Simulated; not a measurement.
# Charge states of Pt_Ga in GaN

Pt on a Ga site (Pt_Ga) in GaN (P6₃mc), in a supercell of 72 atoms. The total energies were computed with r²SCAN. Formation energies are given with chemical potentials of the pure elements. For Ga that is the Ga-rich limit. Other conditions shift all charge states alike, by an amount that depends on the compounds of Pt too. Each straight piece belongs to one charge state, whose charge is the slope; dots mark the transition levels.

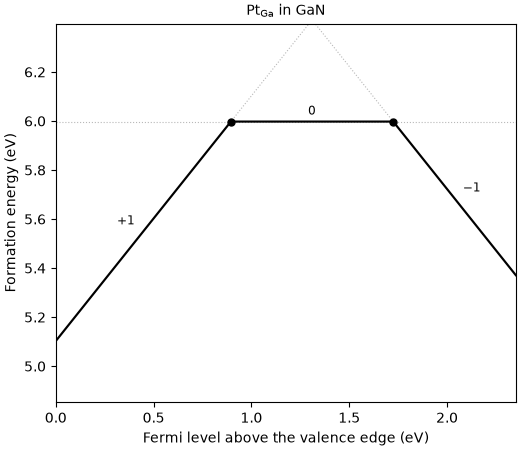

**Which charge state is the lowest with the Fermi level 1.9 eV above the valence edge, and what does the defect cost there?** −1, at 5.82 eV.

**Where is the level ε(0/−1)?** 1.72 eV above the valence edge, which is 0.63 eV below the conduction edge.

**Does it act as a donor or an acceptor when the Fermi level is in the middle of the gap?** Neither: it is neutral there.

Charge states from +1 to −1 were run. Charged states carry corrections for the periodic images and the potential's zero, of up to 0.41 eV. The gap is 2.35 eV in r²SCAN, as a rule still less than the measured one. Pt is taken from the pure element. If one of its compounds is more stable under these conditions, the defect costs more, by the same amount in every charge state.

Measured cost of this study's runs, whether or not they are used above, all on 4 threads of Intel Xeon Platinum 8259CL at 2.50GHz (Skylake/Cascade Lake), shared host:

| run | level | formula | atoms | charge | k-mesh | cutoff | runs | wall time |
| --- | --- | --- | --- | --- | --- | --- | --- | --- |
| relaxation of atoms | r2SCAN | Ga35PtN36 | 72 | -1 | 1×1×1 | 500 eV | 1 | 6.2 min |
| relaxation of atoms | r2SCAN, spin-polarised | Ga35PtN36 | 72 | 0 | 1×1×1 | 500 eV | 1 | 7.2 min |
| relaxation of atoms | r2SCAN | Ga35PtN36 | 72 | +1 | 1×1×1 | 500 eV | 1 | 5.2 min |
| relaxation of atoms | r2SCAN, spin-polarised | Ga35PtN36 | 72 | +1 | 1×1×1 | 500 eV | 1 | 10 min |
| relaxation of atoms | r2SCAN, spin-polarised | Ga35PtN36 | 72 | -1 | 1×1×1 | 500 eV | 1 | 14 min |
| relaxation of atoms and bands | r2SCAN | GaN | 4 | 0 | 3×3×2 | 500 eV | 1 | 7.9 s |
| SCF, from a saved state | r2SCAN | Ga35PtN36 | 72 | -1 | 2×2×2 | 500 eV | 1 | 2.7 min |
| SCF, from a saved state | r2SCAN, spin-polarised | Ga35PtN36 | 72 | 0 | 2×2×2 | 500 eV | 4 | 9.2 to 11 min each |
| SCF and fields at the nuclei, from a saved state | r2SCAN, spin-polarised | Ga35PtN36 | 72 | 0 | 2×2×2 | 500 eV | 1 | 5.1 min |
| SCF, from a saved state | r2SCAN | Ga35PtN36 | 72 | +1 | 2×2×2 | 500 eV | 1 | 2.9 min |
| SCF and fields at the nuclei, from a saved state | r2SCAN, spin-polarised | Ga35PtN36 | 72 | +1 | 2×2×2 | 500 eV | 1 | 5.8 min |
| SCF and fields at the nuclei, from a saved state | r2SCAN, spin-polarised | Ga35PtN36 | 72 | -1 | 2×2×2 | 500 eV | 1 | 5.7 min |
| SCF and bands | r2SCAN | GaN | 4 | 0 | 6×6×4 | 500 eV | 1 | 5.2 s |
| place-levels (post-processing) | r2SCAN | Ga35PtN36 | 72 | 0 | – | – | 1 | 0.93 s |

Each time is that of one step. Some steps read the files of earlier runs, which need not all be listed here.
